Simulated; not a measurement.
**The antisite Al_H in AlH3 (Fd-3m) at charge −2**

One charge state (−2) of a antisite in AlH3 (Fd-3m), run in a cell of 64 host atoms with 1 H taken out and 1 Al put in.

Main program and level: unnamed code; plane-wave PAW DFT, PBEsol; relaxation and single points of a defect supercell at fixed charge in a uniform background.

## Step 1: The starting structure

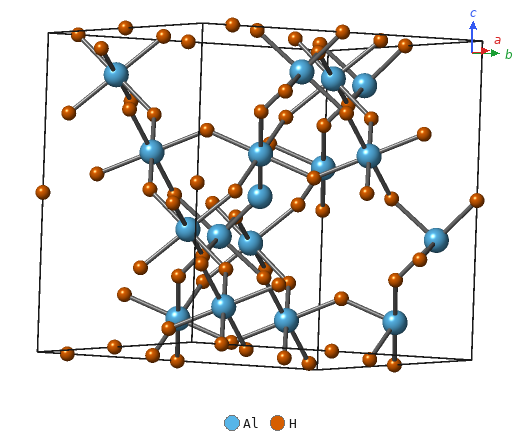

The cell as given, slightly off an axis (aluminium blue, hydrogen orange). Bonds to atoms that aren't drawn are left out. Some periodic images of atoms are drawn too.

The cell holds 64 atoms: 17 Al and 47 H. Cell: a = 9.021 Å, b = 9.021 Å, c = 9.021 Å, α = 90.0°, β = 90.0°, γ = 90.0°. It derives from AlH3 (space group Fd-3m). Nearest the centre at fractional (0.500, 0.697, 0.500): Al32 at 0.00 Å, Al16 at 1.72 Å, Al6 at 1.72 Å, H58 at 2.36 Å, H48 at 2.36 Å, H42 at 2.36 Å, H64 at 2.36 Å, H20 at 2.51 Å. The cell carries charge −2.

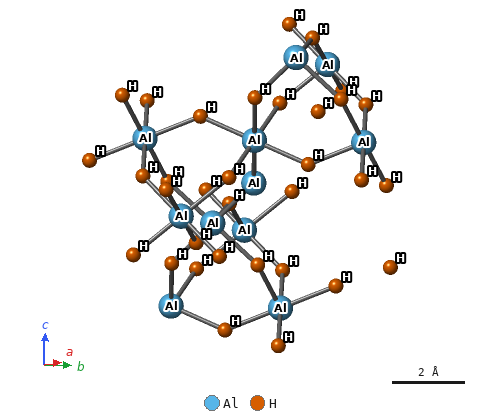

The atoms within 5 Å of the centre. Bonds to atoms that aren't drawn are left out.

Known beforehand: the electronic dielectric constant, 3.61, and the static one, 7.73, from a response run on this crystal (DFPT, PBEsol) at that run's own cell.

The cell's shortest repeat is 9.0 Å.

## Step 2: Geometry, PBEsol

Random displacements of about 0.05 Å break the site symmetry at the start, so that the relaxation can reach a distorted minimum if there is one. Forces are taken at one point at (¼, ¼, ¼). The cell holds 2 electrons more than the neutral one, with a uniform background that keeps it neutral on the whole.

Contents of qm2.relax/input.yaml:

```yaml
crystal:
  lattice:
    - [9.02102757, 0.0, 0.0]
    - [0.0, 9.02102757, 0.0]
    - [0.0, 0.0, 9.02102757]
  atoms:
    - { symbol: Al, position: [0.125, 0.375, 0.875] }
    - { symbol: Al, position: [0.125, 0.875, 0.375] }
    - { symbol: Al, position: [0.625, 0.375, 0.375] }
    - { symbol: Al, position: [0.625, 0.875, 0.875] }
    - { symbol: Al, position: [0.375, 0.125, 0.875] }
    - { symbol: Al, position: [0.375, 0.625, 0.375] }
    - { symbol: Al, position: [0.875, 0.125, 0.375] }
    - { symbol: Al, position: [0.875, 0.625, 0.875] }
    - { symbol: Al, position: [0.375, 0.375, 0.625] }
    - { symbol: Al, position: [0.375, 0.875, 0.125] }
    - { symbol: Al, position: [0.875, 0.375, 0.125] }
    - { symbol: Al, position: [0.875, 0.875, 0.625] }
    - { symbol: Al, position: [0.125, 0.125, 0.625] }
    - { symbol: Al, position: [0.125, 0.625, 0.125] }
    - { symbol: Al, position: [0.625, 0.125, 0.125] }
    - { symbol: Al, position: [0.625, 0.625, 0.625] }
    - { symbol: H, position: [0.0, 0.0, 0.30329928] }
    - { symbol: H, position: [0.0, 0.5, 0.80329928] }
    - { symbol: H, position: [0.5, 0.0, 0.80329928] }
    - { symbol: H, position: [0.5, 0.5, 0.30329928] }
    - { symbol: H, position: [0.0, 0.0, 0.69670072] }
    - { symbol: H, position: [0.0, 0.5, 0.19670072] }
    - { symbol: H, position: [0.5, 0.0, 0.19670072] }
    - { symbol: H, position: [0.5, 0.5, 0.69670072] }
    - { symbol: H, position: [0.0, 0.30329928, 0.0] }
    - { symbol: H, position: [0.0, 0.80329928, 0.5] }
    - { symbol: H, position: [0.5, 0.30329928, 0.5] }
    - { symbol: H, position: [0.5, 0.80329928, 0.0] }
    - { symbol: H, position: [0.0, 0.19670072, 0.5] }
    - { symbol: H, position: [0.0, 0.69670072, 0.0] }
    - { symbol: H, position: [0.5, 0.19670072, 0.0] }
    - { symbol: H, position: [0.5, 0.69670072, 0.5] }
    - { symbol: H, position: [0.30329928, 0.0, 0.0] }
    - { symbol: H, position: [0.30329928, 0.5, 0.5] }
    - { symbol: H, position: [0.80329928, 0.0, 0.5] }
    - { symbol: H, position: [0.80329928, 0.5, 0.0] }
    - { symbol: H, position: [0.19670072, 0.0, 0.5] }
    - { symbol: H, position: [0.19670072, 0.5, 0.0] }
    - { symbol: H, position: [0.69670072, 0.0, 0.0] }
    - { symbol: H, position: [0.69670072, 0.5, 0.5] }
    - { symbol: H, position: [0.25, 0.25, 0.94670072] }
    - { symbol: H, position: [0.25, 0.75, 0.44670072] }
    - { symbol: H, position: [0.75, 0.25, 0.44670072] }
    - { symbol: H, position: [0.75, 0.75, 0.94670072] }
    - { symbol: H, position: [0.25, 0.25, 0.55329928] }
    - { symbol: H, position: [0.25, 0.75, 0.05329928] }
    - { symbol: H, position: [0.75, 0.25, 0.05329928] }
    - { symbol: H, position: [0.75, 0.75, 0.55329928] }
    - { symbol: H, position: [0.25, 0.44670072, 0.75] }
    - { symbol: H, position: [0.25, 0.94670072, 0.25] }
    - { symbol: H, position: [0.75, 0.44670072, 0.25] }
    - { symbol: H, position: [0.75, 0.94670072, 0.75] }
    - { symbol: H, position: [0.25, 0.05329928, 0.75] }
    - { symbol: H, position: [0.25, 0.55329928, 0.25] }
    - { symbol: H, position: [0.75, 0.05329928, 0.25] }
    - { symbol: H, position: [0.75, 0.55329928, 0.75] }
    - { symbol: H, position: [0.44670072, 0.25, 0.75] }
    - { symbol: H, position: [0.44670072, 0.75, 0.25] }
    - { symbol: H, position: [0.94670072, 0.25, 0.25] }
    - { symbol: H, position: [0.94670072, 0.75, 0.75] }
    - { symbol: H, position: [0.05329928, 0.25, 0.75] }
    - { symbol: H, position: [0.05329928, 0.75, 0.25] }
    - { symbol: H, position: [0.55329928, 0.25, 0.25] }
    - { symbol: H, position: [0.55329928, 0.75, 0.75] }
  supercell: [1, 1, 1]
  defects: [{ substitution: { at: 31, symbol: Al } }]
total_charge: -2
basis:
  ecutwfc: 420
  xc_grid: 2
hamiltonian:
  xc: pbesol
kpoints:
  mp_grid: { grid: [1, 1, 1], shift: [0.25, 0.25, 0.25] }
scf:
  occupations: { method: fixed }
  max_iter: 80
output:
  forces: true
  charged_corrections: { epsilon: 3.61, static_epsilon: 7.73 }
relax:
  f_tol: 0.02
  max_steps: 80
  random_displacement: { amplitude: 0.05, seed: 3760 }
checkpoint:
  write: "../qm2.relax.run"
  compress: false
  write_wavefunctions: true
  write_every: 100000
```

Launch:

```console
$ dft run input.yaml --threads 4 --pin off --max-ram 7536MiB --backend cpu --events-out ev --progress --plain --runs-dir out
```

Numbers of over 12 decimals in the logs are rounded to 6 here.

What it wrote:

```text
[... repeated set-up lines and file paths are left out, and long positions are rounded to six places ...]
Engine: dft, aarch64-unknown-linux-gnu
Pseudopotentials: kind: paw
Pseudopotential: Al, paw, valence charge 3, recommended cutoff 420 eV (normal), Al.paw
Pseudopotential: H, paw, valence charge 1, recommended cutoff 420 eV (normal), H.paw
Functional definition: PBEsol
  exchange = pbesol_x
  correlation = pbesol_c
Crystal: 64 atoms, lattice volume = 734.122 Å³
Basis set: ecut = 420 eV, 14363 PW (Γ), exchange–correlation on 128×128×128 points (8 copies of the dense FFT grid, shifted against one another)
Bands: 114, of which v1, the nominal top of the filled ones, is band 50 counted from 1 (49 counted from 0)
Symmetry: 1 space group operations
k-points: 1
Non-local potential: Al, projectors of the file, l = 0: 2, l = 1: 2, l = 2: 1
Non-local potential: H, projectors of the file, l = 0: 2, l = 1: 1
PAW form: soft (Blöchl's): semilocal exchange-correlation on the pseudo side does not see the compensation charge
PAW frozen core: Al, regenerated for the run's functional, and the local potential with it (the file was generated under x = pbe(κ = 0.804, μ = 0.219515), c = pbe(β = 0.066725))
PAW one-centre angular grid: Al, 110 points (default); XC on 64 Gauss nodes
PAW one-centre angular grid: H, 110 points (default); XC on 64 Gauss nodes
Initial density: superposition of atomic densities (neutral atoms scaled as one to the charged cell's electrons: chi_scale 0, normalization atom), corrected by the library's trained network
Initial wavefunctions: pseudopotential atomic-orbital guess
Functional: x = pbesol(κ = 0.804, μ = 0.123457), c = pbesol(β = 0.046)
SCF iter   1: F=—  HF=-9633.082364 eV  |F-HF|=—  |Δ(HF+E_count)|=         —  Δρ=1.57e-2  dr2=5.69e0  ethr=1.77e-3  ⟨swp⟩=4.0  Hψ=395  notcnv=0  defer=61
preconditioner: auto → Resta (q_TF=auto, 1.957 Å⁻¹)  ε∞=2.7  [insulator: Δε(μ)=0.324 eV  Ē_g=10.550 eV  n_scr=80 (ndim 8)  ℏωp=13.7 eV  f_vac=0.139  ε∞_Penn≈2.7  vacuum switching on, ρ_ref=8.1e-3 e/Å³]
SCF iter   2: F=—  HF=-9631.832809 eV  |F-HF|=—  |Δ(HF+E_count)|=    1.25e0  Δρ=6.87e-3  dr2=6.25e-1  ethr=1.77e-3  ⟨swp⟩=4.0  Hψ=158  notcnv=0  defer=59
SCF iter   3: F=—  HF=-9631.729727 eV  |F-HF|=—  |Δ(HF+E_count)|=   1.03e-1  Δρ=3.47e-3  dr2=1.44e-1  ethr=6.25e-4  ⟨swp⟩=2.0  Hψ=133  notcnv=0  defer=58
SCF iter   4: F=—  HF=-9631.706501 eV  |F-HF|=—  |Δ(HF+E_count)|=   2.32e-2  Δρ=1.44e-3  dr2=2.50e-2  ethr=1.44e-4  ⟨swp⟩=2.0  Hψ=63  notcnv=0  defer=61
SCF iter   5: F=—  HF=-9631.703854 eV  |F-HF|=—  |Δ(HF+E_count)|=   2.65e-3  Δρ=4.13e-4  dr2=3.55e-3  ethr=2.50e-5  ⟨swp⟩=3.0  Hψ=110  notcnv=0  defer=62
SCF iter   6: F=—  HF=-9631.704313 eV  |F-HF|=—  |Δ(HF+E_count)|=   4.59e-4  Δρ=1.34e-4  dr2=3.41e-4  ethr=3.55e-6  ⟨swp⟩=2.0  Hψ=117  notcnv=0  defer=61
SCF iter   7: F=—  HF=-9631.704455 eV  |F-HF|=—  |Δ(HF+E_count)|=   1.43e-4  Δρ=5.80e-5  dr2=9.53e-5  ethr=3.41e-7  ⟨swp⟩=3.0  Hψ=109  notcnv=0  defer=62
SCF iter   8: F=-9631.704468 eV  HF=-9631.704466 eV  |F-HF|=1.86e-6  |Δ(HF+E_count)|=   1.05e-5  Δρ=1.51e-5  dr2=3.39e-6  ethr=1.00e-8  ⟨swp⟩=3.0  Hψ=319  notcnv=0
SCF 1 converged in 8 iterations: F = -9631.704468 eV  dr2 = 3.39e-6
  greatest PAW one-centre occupation: 0.680 electrons in one spin orbital (limit 2), on the Al atom at site 31 (counted from 0), in its partial waves of l = 0
relax step   1: F+E_penalty+E_count = -9631.70446758 eV  Δ(F+E_penalty+E_count) = +0.000e0 eV  max|allowed force component| = 1.421e1 eV/Å  Δτ_max = 0.0000 Å  (8 SCF iters, dr2 threshold 1.00e-5 eV, accepted)
[... the SCF cycles and remarks between the steps are left out from here to the last step ...]
relax step   2: F+E_penalty+E_count = -9638.41048614 eV  Δ(F+E_penalty+E_count) = -6.706e0 eV  max|allowed force component| = 7.575e0 eV/Å  Δτ_max = 0.1930 Å  (5 SCF iters, dr2 threshold 1.00e-4 eV, accepted)
relax step   3: F+E_penalty+E_count = -9640.45099285 eV  Δ(F+E_penalty+E_count) = -2.041e0 eV  max|allowed force component| = 4.684e0 eV/Å  Δτ_max = 0.1948 Å  (5 SCF iters, dr2 threshold 1.00e-4 eV, accepted)
relax step   4: F+E_penalty+E_count = -9641.49623488 eV  Δ(F+E_penalty+E_count) = -1.045e0 eV  max|allowed force component| = 3.146e0 eV/Å  Δτ_max = 0.1948 Å  (5 SCF iters, dr2 threshold 1.00e-4 eV, accepted)
relax step   5: F+E_penalty+E_count = -9642.19481641 eV  Δ(F+E_penalty+E_count) = -6.986e-1 eV  max|allowed force component| = 1.949e0 eV/Å  Δτ_max = 0.1949 Å  (6 SCF iters, dr2 threshold 1.00e-4 eV, accepted)
relax step   6: F+E_penalty+E_count = -9642.68126255 eV  Δ(F+E_penalty+E_count) = -4.864e-1 eV  max|allowed force component| = 1.075e0 eV/Å  Δτ_max = 0.1988 Å  (5 SCF iters, dr2 threshold 1.00e-4 eV, accepted)
relax step   7: F+E_penalty+E_count = -9643.01768701 eV  Δ(F+E_penalty+E_count) = -3.364e-1 eV  max|allowed force component| = 1.010e0 eV/Å  Δτ_max = 0.2000 Å  (6 SCF iters, dr2 threshold 1.00e-4 eV, accepted)
relax step   8: F+E_penalty+E_count = -9643.28974826 eV  Δ(F+E_penalty+E_count) = -2.721e-1 eV  max|allowed force component| = 6.383e-1 eV/Å  Δτ_max = 0.1946 Å  (6 SCF iters, dr2 threshold 1.00e-4 eV, accepted)
relax step   9: F+E_penalty+E_count = -9643.47690522 eV  Δ(F+E_penalty+E_count) = -1.872e-1 eV  max|allowed force component| = 4.432e-1 eV/Å  Δτ_max = 0.1948 Å  (5 SCF iters, dr2 threshold 1.00e-4 eV, accepted)
relax step  10: F+E_penalty+E_count = -9643.60468201 eV  Δ(F+E_penalty+E_count) = -1.278e-1 eV  max|allowed force component| = 2.234e-1 eV/Å  Δτ_max = 0.1916 Å  (5 SCF iters, dr2 threshold 7.85e-5 eV, accepted)
relax step  11: F+E_penalty+E_count = -9643.68621600 eV  Δ(F+E_penalty+E_count) = -8.153e-2 eV  max|allowed force component| = 1.028e-1 eV/Å  Δτ_max = 0.1920 Å  (6 SCF iters, dr2 threshold 1.27e-5 eV, accepted)
relax step  12: F+E_penalty+E_count = -9643.73108842 eV  Δ(F+E_penalty+E_count) = -4.487e-2 eV  max|allowed force component| = 9.381e-2 eV/Å  Δτ_max = 0.1955 Å  (7 SCF iters, dr2 threshold 2.23e-6 eV, accepted)
relax step  13: F+E_penalty+E_count = -9643.75759732 eV  Δ(F+E_penalty+E_count) = -2.651e-2 eV  max|allowed force component| = 1.486e-1 eV/Å  Δτ_max = 0.1963 Å  (7 SCF iters, dr2 threshold 1.86e-6 eV, accepted)
relax step  14: F+E_penalty+E_count = -9643.78295887 eV  Δ(F+E_penalty+E_count) = -2.536e-2 eV  max|allowed force component| = 8.971e-2 eV/Å  Δτ_max = 0.1937 Å  (6 SCF iters, dr2 threshold 1.84e-5 eV, accepted)
relax step  15: F+E_penalty+E_count = -9643.80603816 eV  Δ(F+E_penalty+E_count) = -2.308e-2 eV  max|allowed force component| = 7.077e-2 eV/Å  Δτ_max = 0.1905 Å  (7 SCF iters, dr2 threshold 2.93e-6 eV, accepted)
relax step  16: F+E_penalty+E_count = -9643.81667099 eV  Δ(F+E_penalty+E_count) = -1.063e-2 eV  max|allowed force component| = 5.478e-2 eV/Å  Δτ_max = 0.1134 Å  (7 SCF iters, dr2 threshold 1.82e-6 eV, accepted)
relax step  17: F+E_penalty+E_count = -9643.82448403 eV  Δ(F+E_penalty+E_count) = -7.813e-3 eV  max|allowed force component| = 2.550e-2 eV/Å  Δτ_max = 0.0680 Å  (6 SCF iters, dr2 threshold 1.80e-6 eV, accepted)
relax step  18: F+E_penalty+E_count = -9643.82931685 eV  Δ(F+E_penalty+E_count) = -4.833e-3 eV  max|allowed force component| = 3.284e-2 eV/Å  Δτ_max = 0.0716 Å  (7 SCF iters, accepted)
relax step  19: F+E_penalty+E_count = -9643.83152721 eV  Δ(F+E_penalty+E_count) = -2.210e-3 eV  max|allowed force component| = 2.977e-2 eV/Å  Δτ_max = 0.0513 Å  (7 SCF iters, accepted)
relax step  20: F+E_penalty+E_count = -9643.83289389 eV  Δ(F+E_penalty+E_count) = -1.367e-3 eV  max|allowed force component| = 1.686e-2 eV/Å  Δτ_max = 0.0145 Å  (5 SCF iters, dr2 threshold 7.28e-7 eV, accepted)
relax step  21: F+E_penalty+E_count = -9643.83289391 eV  Δ(F+E_penalty+E_count) = -2.192e-8 eV  max|allowed force component| = 1.685e-2 eV/Å  Δτ_max = 0.0000 Å  (2 SCF iters, accepted)
SCF iter   1: F=—  HF=-9643.833790 eV  |F-HF|=—  |Δ(HF+E_count)|=         —  Δρ=6.73e-4  dr2=2.51e-3  ethr=3.21e-5  ⟨swp⟩=4.0  Hψ=210  notcnv=0  defer=62
SCF iter   2: F=—  HF=-9643.833317 eV  |F-HF|=—  |Δ(HF+E_count)|=   4.73e-4  Δρ=3.48e-4  dr2=6.44e-4  ethr=2.51e-6  ⟨swp⟩=1.0  Hψ=122  notcnv=0  defer=61
SCF iter   3: F=—  HF=-9643.833181 eV  |F-HF|=—  |Δ(HF+E_count)|=   1.35e-4  Δρ=3.13e-5  dr2=3.98e-5  ethr=6.44e-7  ⟨swp⟩=3.0  Hψ=104  notcnv=0  defer=57
SCF iter   4: F=—  HF=-9643.833421 eV  |F-HF|=—  |Δ(HF+E_count)|=   2.40e-4  Δρ=1.20e-5  dr2=2.70e-6  ethr=3.98e-8  ⟨swp⟩=2.0  Hψ=74  notcnv=0  defer=57
SCF iter   5: F=—  HF=-9643.833422 eV  |F-HF|=—  |Δ(HF+E_count)|=   2.85e-7  Δρ=4.42e-6  dr2=4.89e-7  ethr=2.70e-9  ⟨swp⟩=3.0  Hψ=102  notcnv=0  defer=57
SCF iter   6: F=-9643.833422 eV  HF=-9643.833422 eV  |F-HF|=2.83e-9  |Δ(HF+E_count)|=   7.47e-8  Δρ=1.50e-6  dr2=5.96e-8  ethr=1.00e-10  ⟨swp⟩=4.0  Hψ=260  notcnv=0
SCF 22 converged in 6 iterations: F = -9643.833422 eV  dr2 = 5.96e-8
relax step  22: F+E_penalty+E_count = -9643.83342175 eV  Δ(F+E_penalty+E_count) = -5.278e-4 eV  max|allowed force component| = 9.933e-3 eV/Å  Δτ_max = 0.0314 Å  (6 SCF iters, accepted)
NSCF: frozen V_eff on 1 k-points
the band table was solved once a step of the walk had ended and its energy, with any forces and stress, was formed, with the checks that follow a solve (870 applications of the Hamiltonian). They found nothing against the state; [...]
SCF converged after 6 iterations
Free energy (F): -9643.833422 eV
Harris-Foulkes:  -9643.833422 eV  (|F-HF|=2.83e-9)
Internal energy: -9643.833422 eV  (E = F + TS)
E sigma→0 (E₀):  -9643.833422 eV
Fermi energy:    2.867633 eV
--- Per-component energies (eV) ---
  E_band       = -354.283930
  E_kinetic    = 1066.373646
  E_local      = -1530.371431  (includes V_loc(G=0)·N_el)
  E_nonlocal   = 241.319222
  E_hartree    = 507.771337
  E_xc         = -1099.334643
  E_vxc        = -1055.218426  (∫ρ·V_xc dr)
  E_paw        = -7754.460601  (= ΣΔE_a)
  E_vpaw       = -91.871166  (= ΣTr[D̂ρ^β])
  E_aug_tail   = -0.058612  (compensation charges beyond the density's cutoff)
  E_ewald      = -1075.397703
  E_core_change = 0.325363  (= ΣΔE_core)
  E_smearing   = -0.000000  (= −TS)
  E_closure    = 0.000000  (closes the sum)
  E_deformation_potential = -15.502124  (in the stress; not in F)
  Σ components = -9643.833422   (vs F -9643.833422, Δ=0.00e0)
--- Forces (eV/Å), atoms counted from 1 ---
  atom   1  Al     0.00138094    -0.00103226    -0.00186681
  atom   2  Al     0.00341009     0.00138447     0.00488849
  [... 3 atoms left out ...]
  atom   6  Al    -0.00000043    -0.00071842    -0.00993150
  [... 9 atoms left out ...]
  atom  16  Al     0.00022805     0.00282233     0.00276061
  [... 3 atoms left out ...]
  atom  20  H     -0.00007629    -0.00013196     0.00163629
  [... 3 atoms left out ...]
  atom  24  H     -0.00036493     0.00550935    -0.00064925
  [... 7 atoms left out ...]
  atom  32  Al     0.00300142    -0.00093277     0.00854963
  [... 1 atom left out ...]
  atom  34  H      0.00164787     0.00085507     0.00370130
  [... 7 atoms left out ...]
  atom  42  H      0.00348251    -0.00053574     0.00324322
  [... 5 atoms left out ...]
  atom  48  H      0.00027589    -0.00023518    -0.00546809
  [... 9 atoms left out ...]
  atom  58  H     -0.00654295    -0.00729970     0.00473994
  [... 5 atoms left out ...]
  atom  64  H     -0.00170945    -0.00435161    -0.00095654
  max |Σ_I F_I| component: 7.43e-5 eV/Å
--- Charged-cell corrections in eV (Makov–Payne, q = -2.000 e, ε = 7.730) ---
  F (periodic)     = -9643.833422  (uncorrected; the corrections below are reported, never added to it)
  E_corr1          = +1.171794  (monopole, q²α_M/2εL)
  F Makov-Payne    = -9642.661628  (F + E_corr1; no measured alignment; for a localised charge, not one spread in a band: unchecked)
  no potential alignment in this run, which stands beside a crystal: run the host's input off dft write-host-input, and read the two finished runs by dft place-levels (neither reads a slab, a wire or a sheet, whose cell leaves a vacuum)
--- Band table (eV) ---
  k-point 0: bands = ["-8.7260", "-8.2742", "-8.1958", "-7.9813", [... 106 left out ...] "9.6258", "9.7151", "9.8528", "9.9575"]
--- Relaxed structure (22 steps of the walk, 22 accepted, 0 SCFs on fresh bases) ---
  F+E_penalty+E_count = -9643.83342175 eV   max|allowed force component| = 9.933e-3 eV/Å
  atoms:
    - { symbol: Al, position: [0.123247, 0.375600, 0.874506] }
    - { symbol: Al, position: [0.129858, 0.870398, 0.380875] }
    [... 3 atoms left out ...]
    - { symbol: Al, position: [0.398455, 0.623472, 0.386280] }
    [... 9 atoms left out ...]
    - { symbol: Al, position: [0.601938, 0.636932, 0.608121] }
    [... 3 atoms left out ...]
    - { symbol: H, position: [0.492489, 0.471524, 0.298649] }
    [... 3 atoms left out ...]
    - { symbol: H, position: [0.498518, 0.494428, 0.701686] }
    [... 7 atoms left out ...]
    - { symbol: Al, position: [0.596742, 0.853288, 0.392767] }
    [... 1 atom left out ...]
    - { symbol: H, position: [0.302659, 0.488830, 0.495580] }
    [... 7 atoms left out ...]
    - { symbol: H, position: [0.259599, 0.749592, 0.447605] }
    [... 5 atoms left out ...]
    - { symbol: H, position: [0.755718, 0.743429, 0.532342] }
    [... 9 atoms left out ...]
    - { symbol: H, position: [0.435572, 0.766604, 0.255869] }
    [... 5 atoms left out ...]
    - { symbol: H, position: [0.539606, 0.742600, 0.766471] }
```

It took 55 s on 4 threads of Arm Neoverse V1, shared host; peak memory 0.78 GiB.

(Continued in part 2 of 2.)

[Logs are printed without paths, hosts, clocks, repeated set-up lines and the standing remarks that a program may print on its own settings, such as how far it seeks lower states.]

[Hosts, paths, dates, database ids (printed as entryN), source tags and the programs' standing remarks are cut or masked in the printed files.]

[A defect's name tells the site on which it was built; relaxed atoms can leave that site.]

[For some hosts the program warned that the k-mesh of the response run may be too coarse for force constants and the static dielectric constant; such warnings are not shown here.]
